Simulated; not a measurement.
Nudged elastic band, with input and output: CH5FOSSi

- system: CH5FOSSi
- method: RKS PBE0-D4/def2-SVP

Figures and captions count atoms from 1; the log counts them from 0 in places.

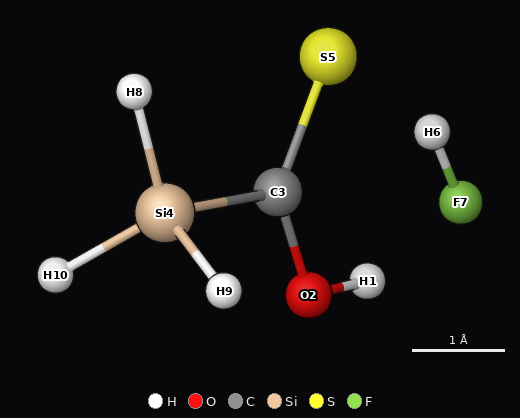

The starting structure (ball-and-stick view, seen at a tilt; atoms are numbered from 1 in the order of the input). Bond lengths as drawn: C–O 1.31 Å, C–S 1.64 Å, C–Si 1.91 Å, F–H 0.96 Å, H–O 0.99 Å and H–Si 1.48 Å.

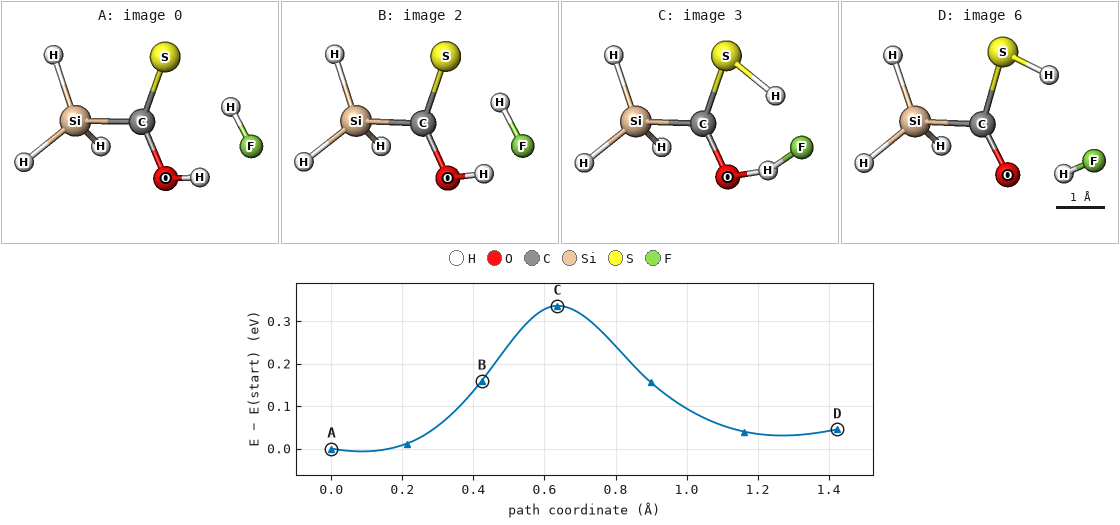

Images of the last band (counted from 0; ball-and-stick, seen at a tilt) above the energy along the path; the line is a cubic interpolation that uses the forces. The highest image is number 3, 0.336 eV above the start and 0.291 eV above the end (the climbing image); the end lies 0.045 eV above the start. The path is 1.42 Å long. The band converged in 29 iterations. The end points carry forces over 0.1 eV/Å, so they aren't fully relaxed minima and the barriers are approximate.

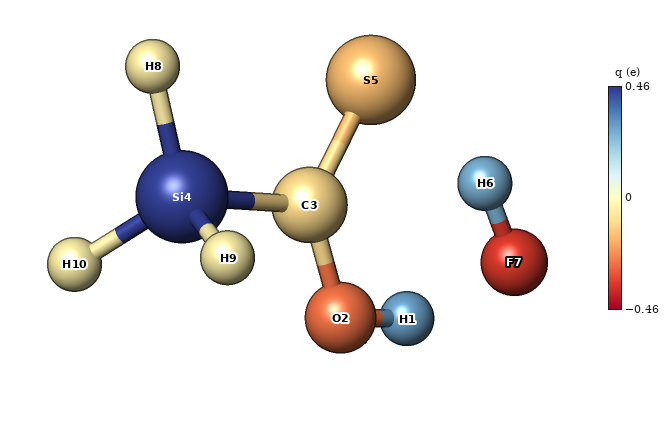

Mulliken charges, as the colour of each atom (ball-and-stick view, seen at a tilt; atoms are numbered from 1 in the order of the input; Mulliken charges depend strongly on the basis). By element: H −0.05 to +0.29, O −0.26, C −0.10, Si +0.44, S −0.15 and F −0.35 e.

The input and output of the run follow.

The input
```yaml
crystal:
  periodic: [false, false, false]
  atoms:
    - {symbol: H, position_ang: [-0.047034, 1.014480, -1.574914]}
    - {symbol: O, position_ang: [-0.123980, 0.096971, -1.217231]}
    - {symbol: C, position_ang: [0.016849, 0.084855, 0.087268]}
    - {symbol: Si, position_ang: [-0.115824, -1.662283, 0.840369]}
    - {symbol: S, position_ang: [0.286131, 1.406019, 1.028501]}
    - {symbol: H, position_ang: [0.258980, 2.602384, -0.616395]}
    - {symbol: F, position_ang: [0.169639, 2.717571, -1.570019]}
    - {symbol: H, position_ang: [0.023887, -1.551498, 2.307195]}
    - {symbol: H, position_ang: [0.968583, -2.488045, 0.253814]}
    - {symbol: H, position_ang: [-1.437331, -2.220453, 0.461411]}
basis:
  gaussian: {orbitals: def2-SVP}
hamiltonian: {xc: pbe0, dispersion: d4}
neb:
  images: 5
  climbing: true
  max_iterations: 60
  initial_path: idpp
  spring: 1.0
  final_atoms:
    - {symbol: H, position_ang: [-0.008012, 1.564173, -1.887820]}
    - {symbol: O, position_ang: [-0.116543, 0.094679, -1.220307]}
    - {symbol: C, position_ang: [0.001423, 0.029649, -0.009490]}
    - {symbol: Si, position_ang: [-0.112884, -1.680836, 0.867869]}
    - {symbol: S, position_ang: [0.277601, 1.407895, 1.039384]}
    - {symbol: H, position_ang: [0.290133, 2.339991, 0.057726]}
    - {symbol: F, position_ang: [0.091340, 2.501071, -2.025787]}
    - {symbol: H, position_ang: [0.046726, -1.494754, 2.329869]}
    - {symbol: H, position_ang: [0.973070, -2.519595, 0.310569]}
    - {symbol: H, position_ang: [-1.442956, -2.242271, 0.537986]}
```

Launched with:
```bash
dft run in.yaml --threads 4 --pin off --events-out ev --progress --plain --max-ram 9574MiB
```

What the program printed
```
Functional definition: PBE0
  name "PBE0"
  cite "Adamo & Barone, J. Chem. Phys. 110, 6158 (1999) doi:10.1063/1.478522"
  cite "Perdew, Burke & Ernzerhof, Phys. Rev. Lett. 77, 3865 (1996) doi:10.1103/PhysRevLett.77.3865"
  parent pbe
  parameter a = 0.25
  parameter kappa = 0.804
  parameter beta = 0.06672455060314922
  exchange = (1 - a)*pbe_x(kappa = kappa, mu = beta*pi^2/3) + a*exact_x
  correlation = pbe_c(beta = beta)
1073 factors; integrals over basis functions are off by at most 4.3e-4 eV
mean field evaluation 1: about -24568.5368 eV, gradient 4.2e1 eV
mean field evaluation 2: about -24562.6865 eV, gradient 6.8e1 eV
mean field evaluation 4: about -24571.6358 eV, gradient 3.1e0 eV
mean field evaluation 8: about -24571.6721 eV, gradient 7.9e-2 eV
mean field evaluation 16: about -24571.6721 eV, gradient 4.2e-5 eV
mean field -24571.67211465 eV, -902.9922949360 hartree, gradient 4.2e-5 eV, S^2 0.000000; 0 other end points of the search recorded, 0 dependent functions left out
the calculation of the forces begins
reference -24571.67213865 eV, -902.9922958179 hartree; 29, 29 occupied and 74, 74 virtual orbitals, 1073 factors
1077 factors; integrals over basis functions are off by at most 1.3e-3 eV
mean field -24571.62794863 eV, -902.9906718645 hartree, gradient 4.4e-5 eV, S^2 0.000000; 0 other end points of the search recorded, 0 dependent functions left out
[... from here on the field's lines of each further geometry are left out, up to the last ...]
WARN: NEB end point (image 0): max|allowed force component| = 3.255e-1 eV/Å (the criterion of neb.relax_end_points is 1.000e-2). That is over neb.f_tol: it is no minimum, so the barrier can be far off. Relax it first
WARN: NEB end point (image 6): max|allowed force component| = 2.827e-1 eV/Å (the criterion of neb.relax_end_points is 1.000e-2). That is over neb.f_tol: it is no minimum, so the barrier can be far off. Relax it first
NEB iter   1: max|band force component| = 3.043e0 eV/Å  barrier→ = 1.3280 eV  barrier← = 1.2828 eV  Δτ_max = 0.2000 Å  (194 SCF iters)
NEB iter   2: max|band force component| = 1.887e0 eV/Å  barrier→ = 0.4270 eV  barrier← = 0.3818 eV  Δτ_max = 0.2000 Å  (153 SCF iters)
NEB iter   3: max|band force component| = 1.254e0 eV/Å  barrier→ = 0.3840 eV  barrier← = 0.3388 eV  Δτ_max = 0.1976 Å  (167 SCF iters)
NEB iter   4: max|band force component| = 1.527e0 eV/Å  barrier→ = 0.3767 eV  barrier← = 0.3316 eV  Δτ_max = 0.0999 Å  (163 SCF iters)
NEB iter   5: max|band force component| = 6.722e-1 eV/Å  barrier→ = 0.3733 eV  barrier← = 0.3282 eV  Δτ_max = 0.1982 Å  (156 SCF iters)
NEB iter   6: max|band force component| = 1.858e0 eV/Å  barrier→ = 0.3339 eV  barrier← = 0.2887 eV  Δτ_max = 0.1001 Å  (160 SCF iters)
NEB iter   7: max|band force component| = 1.043e0 eV/Å  barrier→ = 0.3194 eV  barrier← = 0.2742 eV  Δτ_max = 0.1001 Å  (154 SCF iters)
NEB iter   8: max|band force component| = 4.611e-1 eV/Å  barrier→ = 0.3039 eV  barrier← = 0.2587 eV  CI = image 3  Δτ_max = 0.1057 Å  (154 SCF iters)
NEB iter   9: max|band force component| = 3.301e-1 eV/Å  barrier→ = 0.3583 eV  barrier← = 0.3131 eV  CI = image 3  Δτ_max = 0.0947 Å  (156 SCF iters)
NEB iter  10: max|band force component| = 1.722e-1 eV/Å  barrier→ = 0.3566 eV  barrier← = 0.3115 eV  CI = image 3  Δτ_max = 0.0730 Å  (157 SCF iters)
NEB iter  11: max|band force component| = 1.201e-1 eV/Å  barrier→ = 0.3508 eV  barrier← = 0.3056 eV  CI = image 3  Δτ_max = 0.0780 Å  (154 SCF iters)
NEB iter  12: max|band force component| = 2.250e-1 eV/Å  barrier→ = 0.3475 eV  barrier← = 0.3023 eV  CI = image 3  Δτ_max = 0.0390 Å  (156 SCF iters)
NEB iter  13: max|band force component| = 2.396e-1 eV/Å  barrier→ = 0.3459 eV  barrier← = 0.3007 eV  CI = image 3  Δτ_max = 0.0195 Å  (152 SCF iters)
NEB iter  14: max|band force component| = 5.752e-2 eV/Å  barrier→ = 0.3451 eV  barrier← = 0.2999 eV  CI = image 3  Δτ_max = 0.0391 Å  (149 SCF iters)
NEB iter  15: max|band force component| = 5.007e-2 eV/Å  barrier→ = 0.3436 eV  barrier← = 0.2984 eV  CI = image 3  Δτ_max = 0.0390 Å  (149 SCF iters)
NEB iter  16: max|band force component| = 6.235e-2 eV/Å  barrier→ = 0.3423 eV  barrier← = 0.2971 eV  CI = image 3  Δτ_max = 0.0195 Å  (156 SCF iters)
NEB iter  17: max|band force component| = 6.547e-2 eV/Å  barrier→ = 0.3416 eV  barrier← = 0.2964 eV  CI = image 3  Δτ_max = 0.0390 Å  (142 SCF iters)
NEB iter  18: max|band force component| = 7.654e-2 eV/Å  barrier→ = 0.3405 eV  barrier← = 0.2953 eV  CI = image 3  Δτ_max = 0.0390 Å  (150 SCF iters)
NEB iter  19: max|band force component| = 1.057e-1 eV/Å  barrier→ = 0.3394 eV  barrier← = 0.2942 eV  CI = image 3  Δτ_max = 0.0390 Å  (150 SCF iters)
NEB iter  20: max|band force component| = 1.060e-1 eV/Å  barrier→ = 0.3385 eV  barrier← = 0.2933 eV  CI = image 3  Δτ_max = 0.0390 Å  (146 SCF iters)
NEB iter  21: max|band force component| = 1.559e-1 eV/Å  barrier→ = 0.3378 eV  barrier← = 0.2926 eV  CI = image 3  Δτ_max = 0.0195 Å  (150 SCF iters)
NEB iter  22: max|band force component| = 1.318e-1 eV/Å  barrier→ = 0.3375 eV  barrier← = 0.2923 eV  CI = image 3  Δτ_max = 0.0195 Å  (150 SCF iters)
NEB iter  23: max|band force component| = 1.404e-1 eV/Å  barrier→ = 0.3371 eV  barrier← = 0.2919 eV  CI = image 3  Δτ_max = 0.0195 Å  (155 SCF iters)
NEB iter  24: max|band force component| = 1.524e-1 eV/Å  barrier→ = 0.3369 eV  barrier← = 0.2917 eV  CI = image 3  Δτ_max = 0.0391 Å  (155 SCF iters)
NEB iter  25: max|band force component| = 9.994e-2 eV/Å  barrier→ = 0.3367 eV  barrier← = 0.2915 eV  CI = image 3  Δτ_max = 0.0391 Å  (150 SCF iters)
NEB iter  26: max|band force component| = 1.347e-1 eV/Å  barrier→ = 0.3366 eV  barrier← = 0.2914 eV  CI = image 3  Δτ_max = 0.0195 Å  (155 SCF iters)
NEB iter  27: max|band force component| = 8.355e-2 eV/Å  barrier→ = 0.3365 eV  barrier← = 0.2913 eV  CI = image 3  Δτ_max = 0.0195 Å  (155 SCF iters)
NEB iter  28: max|band force component| = 2.086e-1 eV/Å  barrier→ = 0.3364 eV  barrier← = 0.2913 eV  CI = image 3  Δτ_max = 0.0098 Å  (155 SCF iters)
the calculation of the forces begins
reference -24571.64005508 eV, -902.9911167683 hartree; 29, 29 occupied and 74, 74 virtual orbitals, 1077 factors
these checks for a lower state are left out or cut short: stability, starts, cluster_reference, orbital_swaps, neighbouring_geometries, increment
1077 factors; integrals over basis functions are off by at most 1.3e-3 eV
mean field evaluation 1408: about -24571.6383 eV, gradient 1.5e-6 eV
mean field -24571.63830121 eV, -902.9910523149 hartree, gradient 1.5e-6 eV, S^2 0.000000; 0 other end points of the search recorded, 0 dependent functions left out
the calculation of the forces begins
reference -24571.63832461 eV, -902.9910531747 hartree; 29, 29 occupied and 74, 74 virtual orbitals, 1077 factors
NEB iter  29: max|band force component| = 4.995e-2 eV/Å  barrier→ = 0.3364 eV  barrier← = 0.2912 eV  CI = image 3  CI's point: of a kind that is not told: the force calls were inconclusive, a negative curvature could not be distinguished from the path's own, the only one lies far off the path, or fixed occupations may fill a level only in part  Δτ_max = 0.0000 Å  (1023 SCF iters)
Total energy: -24571.52171806 eV, -902.9867679629 hartree
Atom 0 at    -0.019533     1.275141    -1.612304 Å, force    -0.000011    -0.000643     0.000155 eV/Å
Atom 1 at    -0.120736     0.143673    -1.254784 Å, force     0.000415     0.001639    -0.000871 eV/Å
Atom 2 at     0.008979     0.104936    -0.000429 Å, force     0.000917    -0.000364     0.000264 eV/Å
Atom 3 at    -0.108424    -1.625129     0.827266 Å, force     0.000838     0.005982    -0.002477 eV/Å
Atom 4 at     0.282111     1.490225     0.955506 Å, force    -0.001531     0.001326    -0.001072 eV/Å
Atom 5 at     0.245520     2.322551    -0.347145 Å, force     0.000639    -0.000357     0.000640 eV/Å
Atom 6 at     0.124009     2.419971    -1.591660 Å, force    -0.000203    -0.000300     0.000229 eV/Å
Atom 7 at     0.029668    -1.476813     2.301000 Å, force    -0.000022    -0.003005    -0.000045 eV/Å
Atom 8 at     0.991782    -2.455530     0.261603 Å, force    -0.001770    -0.002140     0.001216 eV/Å
Atom 9 at    -1.433476    -2.199023     0.460947 Å, force     0.000730    -0.002138     0.001961 eV/Å
Dipole moment:    -0.019229    -0.406444     0.282918 e Å
```

The last band as extended XYZ (Å, eV, eV/Å)
```
10
Properties=species:S:1:pos:R:3:forces:R:3 image=0 energy=-24571.85810
H    -0.0470    1.0145   -1.5749    0.0302   0.2528  -0.0223
O    -0.1240    0.0970   -1.2172   -0.0016  -0.1314   0.1326
C     0.0168    0.0849    0.0873   -0.0438  -0.0445  -0.3255
Si   -0.1158   -1.6623    0.8404    0.0008   0.0138  -0.0132
S     0.2861    1.4060    1.0285    0.0466   0.1931   0.2003
H     0.2590    2.6024   -0.6164   -0.0083   0.0628  -0.1495
F     0.1696    2.7176   -1.5700   -0.0111  -0.1789   0.1080
H     0.0239   -1.5515    2.3072    0.0121  -0.0104   0.1537
H     0.9686   -2.4880    0.2538    0.1000  -0.0914  -0.0519
H    -1.4373   -2.2205    0.4614   -0.1249  -0.0659  -0.0322
10
Properties=species:S:1:pos:R:3:forces:R:3 image=1 energy=-24571.84671
H    -0.0394    1.0846   -1.5777   -0.0109  -0.0840  -0.0050
O    -0.1228    0.1402   -1.2420   -0.0081  -0.0848   0.0352
C     0.0151    0.1036    0.0519    0.0082   0.0009   0.0798
Si   -0.1162   -1.6420    0.8215   -0.0010  -0.0215   0.0022
S     0.2914    1.4150    1.0323   -0.0032  -0.0610   0.0419
H     0.2546    2.4934   -0.5521    0.0024   0.1655  -0.1561
F     0.1586    2.5975   -1.5255    0.0233   0.1603   0.0113
H     0.0238   -1.5061    2.2942   -0.0050  -0.0345   0.0031
H     0.9783   -2.4756    0.2470   -0.0042  -0.0213  -0.0064
H    -1.4434   -2.2108    0.4504   -0.0015  -0.0196  -0.0060
10
Properties=species:S:1:pos:R:3:forces:R:3 image=2 energy=-24571.69814
H    -0.0330    1.1655   -1.5887   -0.0667  -0.6244   0.1103
O    -0.1230    0.1617   -1.2623    0.0044   0.0761  -0.0588
C     0.0125    0.1134    0.0175    0.0185   0.0543   0.1252
Si   -0.1102   -1.6249    0.8198    0.0001   0.0150  -0.0308
S     0.2877    1.4511    0.9916   -0.0061  -0.2237   0.2030
H     0.2431    2.3785   -0.4659   -0.0329   0.3161  -0.6658
F     0.1415    2.4946   -1.5172    0.0925   0.4182   0.3643
H     0.0322   -1.4806    2.2934   -0.0033  -0.0020  -0.0273
H     0.9864   -2.4602    0.2527   -0.0054  -0.0146  -0.0101
H    -1.4374   -2.1991    0.4592   -0.0011  -0.0150  -0.0101
10
Properties=species:S:1:pos:R:3:forces:R:3 image=3 energy=-24571.52169
H    -0.0195    1.2751   -1.6123    0.0000  -0.0006   0.0002
O    -0.1207    0.1437   -1.2548    0.0004   0.0016  -0.0009
C     0.0090    0.1049   -0.0004    0.0009  -0.0004   0.0003
Si   -0.1084   -1.6251    0.8273    0.0008   0.0060  -0.0025
S     0.2821    1.4902    0.9555   -0.0015   0.0013  -0.0011
H     0.2455    2.3226   -0.3471    0.0006  -0.0004   0.0006
F     0.1240    2.4200   -1.5917   -0.0002  -0.0003   0.0002
H     0.0297   -1.4768    2.3010    0.0000  -0.0030   0.0000
H     0.9918   -2.4555    0.2616   -0.0018  -0.0021   0.0012
H    -1.4335   -2.1990    0.4609    0.0007  -0.0021   0.0020
10
Properties=species:S:1:pos:R:3:forces:R:3 image=4 energy=-24571.70184
H    -0.0158    1.4028   -1.6966    0.0244   0.3959  -0.2328
O    -0.1297    0.0892   -1.2340   -0.0099  -0.1463   0.0709
C     0.0051    0.0768   -0.0064   -0.0136  -0.0851  -0.0267
Si   -0.1083   -1.6365    0.8500    0.0009  -0.0365   0.0445
S     0.2898    1.5000    0.9486    0.0004   0.0366  -0.0228
H     0.2640    2.3085   -0.2086    0.0441  -0.0477   0.4484
F     0.1059    2.3995   -1.7324   -0.0481  -0.0477  -0.3776
H     0.0371   -1.4790    2.3216    0.0014  -0.0337   0.0449
H     0.9889   -2.4622    0.2742    0.0023  -0.0186   0.0247
H    -1.4372   -2.1991    0.4837   -0.0018  -0.0168   0.0264
10
Properties=species:S:1:pos:R:3:forces:R:3 image=5 energy=-24571.81804
H    -0.0152    1.5021   -1.8168   -0.0002   0.0737  -0.0839
O    -0.1311    0.0701   -1.2248    0.0004  -0.0079   0.0049
C     0.0012    0.0487   -0.0080   -0.0027  -0.0267  -0.0062
Si   -0.1100   -1.6590    0.8749   -0.0015  -0.0187   0.0173
S     0.2905    1.4699    0.9771   -0.0003  -0.0256   0.0386
H     0.2810    2.3205   -0.0993    0.0098   0.0151   0.0759
F     0.0992    2.4552   -1.8763   -0.0056   0.0411  -0.1017
H     0.0345   -1.4931    2.3477    0.0015  -0.0123   0.0143
H     0.9891   -2.4892    0.3096    0.0001  -0.0193   0.0196
H    -1.4391   -2.2251    0.5160   -0.0016  -0.0196   0.0213
10
Properties=species:S:1:pos:R:3:forces:R:3 image=6 energy=-24571.81292
H    -0.0090    1.5376   -1.9095    0.0088   0.1397  -0.0815
O    -0.1151    0.0774   -1.2217   -0.0124  -0.0361  -0.0886
C     0.0014    0.0295   -0.0099   -0.0034   0.0254  -0.0530
Si   -0.1102   -1.6688    0.8911    0.0038   0.0320   0.0007
S     0.2728    1.4229    1.0200    0.0329   0.0371   0.2827
H     0.2846    2.3412    0.0254   -0.0200   0.0713  -0.2789
F     0.0883    2.4727   -2.0604    0.0031  -0.1075   0.1570
H     0.0470   -1.4620    2.3506    0.0134  -0.0017   0.1460
H     0.9785   -2.5127    0.3471    0.1014  -0.0933  -0.0529
H    -1.4385   -2.2379    0.5673   -0.1276  -0.0668  -0.0314
```

Key numbers

| quantity | value |
| --- | --- |
| outcome | converged |
| barrier, forward | 0.336 eV |
| barrier, backward | 0.291 eV |
| dipole moment (one image of the band) | 2.38 D |
| hardware | 4 threads of Intel Xeon @ 2.50GHz, 180 GiB of memory available, shared host |
| wall time | 8.3 min (CPU time 28 min) |
| peak memory | 0.55 GiB |
